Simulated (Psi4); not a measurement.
**C3H6O (acetone): HF/cc-pVDZ**

Aim: the vertical ionisation energy of C3H6O (acetone) at HF/cc-pVDZ, from 2 runs. Input form: a Python script.

Program for the calculation: Psi4 1.11.

2 further runs of the same task are left out: 2 set aside as unsound or not needed.

**The experiment to reproduce.**

NIST CCCBDB quotes, for the gas: dipole moment 2.88 D.

How close the calculation comes is told below.

## Step 1: The structure to begin with

The species is C3H6O (10 atoms), meant as a singlet with charge 0. As SMILES, `CC(C)=O`. The shape is that of a PBE0-D4/def2-TZVP optimisation.

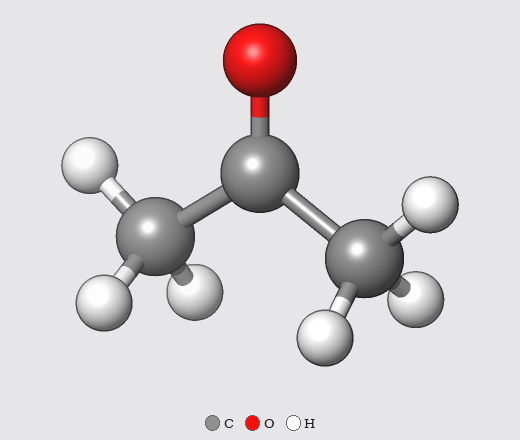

The structure, seen from a chosen angle (carbon grey, oxygen red, hydrogen white).

## Step 2: Energy and gradient at HF/cc-pVDZ

calc.py reads:

```python
import psi4

psi4.set_memory('1600 MB')
psi4.set_num_threads(1)
psi4.set_output_file('run.log', False)

molecule = psi4.geometry("""
0 1
C     -0.763500     0.843700    -0.605500
C      0.498000     0.046700    -0.400600
C      0.525100    -0.866200     0.797100
O      1.435000     0.134800    -1.154100
H     -1.637300     0.186500    -0.611300
H     -0.898500     1.540800     0.227000
H     -0.707800     1.399400    -1.539600
H     -0.233900    -1.646100     0.683600
H      1.506700    -1.325600     0.895800
H      0.276100    -0.314000     1.707400
symmetry c1
no_reorient
no_com
""")

psi4.set_options({
    'basis': 'cc-pVDZ',
    'reference': 'rhf',
    'puream': True,
    'e_convergence': 1e-09,
    'd_convergence': 1e-08,
    'scf_type': 'pk',
})

result, w = psi4.gradient('scf', return_wfn=True)
print('gradient / Eh bohr^-1')
print(result.np.round(6))
print(f'energy = {w.energy():.10f} Eh')
```

Started as:

```console
python calc.py
```

run.log, shortened:

```text
[...]
  Running in c1 symmetry.
[...]
  Nuclear repulsion =  119.918713603368218
[...]
  Multiplicity = 1
[...]
  Nalpha       = 16
  Nbeta        = 16
[...]
    Number of basis functions: 86
[...]
   @RHF iter   1:  -191.83479947061957   -6.89027e-01   5.82013e-03 ADIIS/DIIS
[...]
   @RHF iter  12:  -191.97765966700044   -3.06954e-12   7.62129e-09 DIIS
[...]
    Orbital Energies [Eh]
    ---------------------
    Doubly Occupied:
       1A    -20.544297     2A    -11.330874     3A    -11.238848
       4A    -11.238821     5A     -1.388932     6A     -1.042615
       7A     -0.966730     8A     -0.739154     9A     -0.644196
      10A     -0.634939    11A     -0.621642    12A     -0.559721
      13A     -0.556605    14A     -0.534518    15A     -0.483904
      16A     -0.408223
[...]
  @RHF Final Energy:  -191.97765966700044
   => Energetics <=
    Nuclear Repulsion Energy =            119.9187136033682179
    One-Electron Energy =                -497.9247128651554704
    Two-Electron Energy =                 186.0283395947867859
    Total Energy =                       -191.9776596670004380
[...]
 Multipole Moments:
 ------------------------------------------------------------------------------------
     Multipole            Electronic (a.u.)      Nuclear  (a.u.)        Total (a.u.)
 ------------------------------------------------------------------------------------
 L = 1.  Multiply by 2.5417464519 to convert [e a0] to [Debye]
 Dipole X            :        -22.4011636           21.4349745           -0.9661891
 Dipole Y            :         -2.1025056            2.0118024           -0.0907031
 Dipole Z            :         18.0187835          -17.2416722            0.7771113
 Magnitude           :                                                    1.2432419
[...]
  -Total Gradient:
     Atom            X                  Y                   Z
    ------   -----------------  -----------------  -----------------
       1        0.002683778912    -0.002252474063     0.000536848661
       2       -0.021084177779    -0.001979698801     0.016940744902
       3       -0.000176489333     0.002440346501    -0.002539887748
       4        0.021039303269     0.001983958175    -0.016917797216
       5       -0.000753718812    -0.000081452853     0.000651017489
       6       -0.000605166441     0.000132199865     0.000686719494
       7        0.000014195583     0.000394156954    -0.000460877008
       8       -0.000784321922    -0.000254478694     0.000424024297
       9        0.000460123448    -0.000329806540     0.000060403269
      10       -0.000793526924    -0.000052750543     0.000618803861
[...]
```

The script printed:

```text
gradient / Eh bohr^-1
[[ 2.6840e-03 -2.2520e-03  5.3700e-04]
 [-2.1084e-02 -1.9800e-03  1.6941e-02]
 [-1.7600e-04  2.4400e-03 -2.5400e-03]
 [ 2.1039e-02  1.9840e-03 -1.6918e-02]
 [-7.5400e-04 -8.1000e-05  6.5100e-04]
 [-6.0500e-04  1.3200e-04  6.8700e-04]
 [ 1.4000e-05  3.9400e-04 -4.6100e-04]
 [-7.8400e-04 -2.5400e-04  4.2400e-04]
 [ 4.6000e-04 -3.3000e-04  6.0000e-05]
 [-7.9400e-04 -5.3000e-05  6.1900e-04]]
energy = -191.9776596670 Eh
```

It took 6.6 s on 1 thread of Intel Xeon 6975P-C (Granite Rapids), shared host; peak memory 0.3 GiB.

## Step 3: The doublet cation: a single-point energy at UHF/cc-pVDZ

job.py reads:

```python
import psi4

psi4.set_memory(1600000000)
psi4.set_num_threads(1)
psi4.core.set_output_file('output.dat', False)

mol = psi4.geometry("""
1 2
C     -1.44280590     1.59436193    -1.14422917
C      0.94108361     0.08825021    -0.75702429
C      0.99229519    -1.63688077     1.50630069
O      2.71175699     0.25473508    -2.18093292
H     -3.09404858     0.35243392    -1.15518958
H     -1.69791892     2.91169001     0.42896783
H     -1.33754815     2.64448274    -2.90942234
H     -0.44200694    -3.11067817     1.29181678
H      2.84725035    -2.50502095     1.69281666
H      0.52175338    -0.59337400     3.22651839
units bohr
symmetry c1
no_reorient
no_com
""")

options = {'basis': 'cc-pVDZ', 'reference': 'uhf', 'puream': True, 'e_convergence': 1e-09, 'd_convergence': 1e-08, 'scf_type': 'pk', 'maxiter': 100}
psi4.set_options(options)

e, wfn = psi4.energy('scf', molecule=mol, return_wfn=True)
psi4.oeprop(wfn, 'DIPOLE', 'MULLIKEN_CHARGES', 'LOWDIN_CHARGES')
print(f'total energy {e:.8f} hartree = {e * 27.211386:.5f} eV')
```

Started as:

```console
python job.py
```

output.dat, shortened:

```text
[...]
  Running in c1 symmetry.
[...]
  Nuclear repulsion =  119.918713671535613
[...]
  Multiplicity = 2
[...]
  Nalpha       = 16
  Nbeta        = 15
[...]
    Number of basis functions: 86
[...]
   @UHF iter   1:  -191.53808618529212   -3.92314e-01   4.66510e-03 ADIIS/DIIS
[...]
   @UHF iter  19:  -191.67320037261675   -1.80478e-11   9.24628e-09 DIIS
[...]
   @S^2 Observed:                7.722188009E-01
[...]
  @UHF Final Energy:  -191.67320037261675
   => Energetics <=
    Nuclear Repulsion Energy =            119.9187136715356132
    One-Electron Energy =                -488.7999558594779614
    Two-Electron Energy =                 177.2080418153256005
    Total Energy =                       -191.6732003726167477
  UHF NO Occupations:
  HONO-2 :   14  A 1.9967329
  HONO-1 :   15  A 1.9946029
[...]
 Multipole Moments:
 ------------------------------------------------------------------------------------
     Multipole            Electronic (a.u.)      Nuclear  (a.u.)        Total (a.u.)
 ------------------------------------------------------------------------------------
 L = 1.  Multiply by 2.5417464519 to convert [e a0] to [Debye]
 Dipole X            :        -21.2782391           21.4349745            0.1567354
 Dipole Y            :         -1.9969997            2.0118024            0.0148027
 Dipole Z            :         17.1156682          -17.2416722           -0.1260041
 Magnitude           :                                                    0.2016485
[...]
  Mulliken Charges: (a.u.)
   Center  Symbol    Alpha    Beta     Spin     Total
       1     C     3.07507  2.95802  0.11705 -0.03308
       2     C     2.82413  3.05682 -0.23269  0.11905
       3     C     3.07506  2.95800  0.11705 -0.03306
       4     O     4.45529  3.42996  1.02534  0.11475
       5     H     0.42766  0.43085 -0.00320  0.14149
       6     H     0.42434  0.42911 -0.00477  0.14656
       7     H     0.43324  0.43864 -0.00540  0.12813
       8     H     0.42436  0.42912 -0.00476  0.14652
       9     H     0.43324  0.43865 -0.00540  0.12811
      10     H     0.42762  0.43084 -0.00322  0.14154
[...]
```

The script printed:

```text
total energy -191.67320037 hartree = -5215.69344 eV
```

Run time: 3.6 s. Hardware: 1 thread of Intel Xeon 6975P-C (Granite Rapids), shared host; peak memory 0.3 GiB.

## Step 4: Outcome

Level: HF/cc-pVDZ.

| quantity | value |
| --- | --- |
| singlet C3H6O: total energy | -191.97766 Eh |
| singlet C3H6O: dipole moment | 3.16 D |
| singlet C3H6O: HOMO energy | -11.11 eV |
| singlet C3H6O: LUMO energy | 4.35 eV |
| singlet C3H6O: HOMO–LUMO gap | 15.46 eV |
| singlet C3H6O: largest force on an atom | 1.395 eV/Å |
| doublet cation: total energy | -191.67320 Eh |
| doublet cation: HOMO energy (highest over α and β) | -20.36 eV |
| doublet cation: LUMO energy (lowest over α and β) | -5.55 eV |
| doublet cation: ⟨S²⟩ | 0.772 |
| vertical ionisation energy (to the doublet cation) | 8.285 eV |

What this shows: Removing an electron at fixed nuclei costs 8.28 eV (799 kJ/mol). The largest force (singlet C3H6O) is 1.39 eV/Å: the shape isn't a stationary point for this species at this level. −ε(HOMO) before ionisation, 11.11 eV, is 2.82 eV above this ionisation energy. At HF/cc-pVDZ: Experiment gives 2.88 D for the dipole moment (NIST CCCBDB), so the computed value is 0.28 D (10 %) too high. Mulliken charges (doublet cation) run from -0.03 on C1 to +0.15 on H6; they depend strongly on the basis.
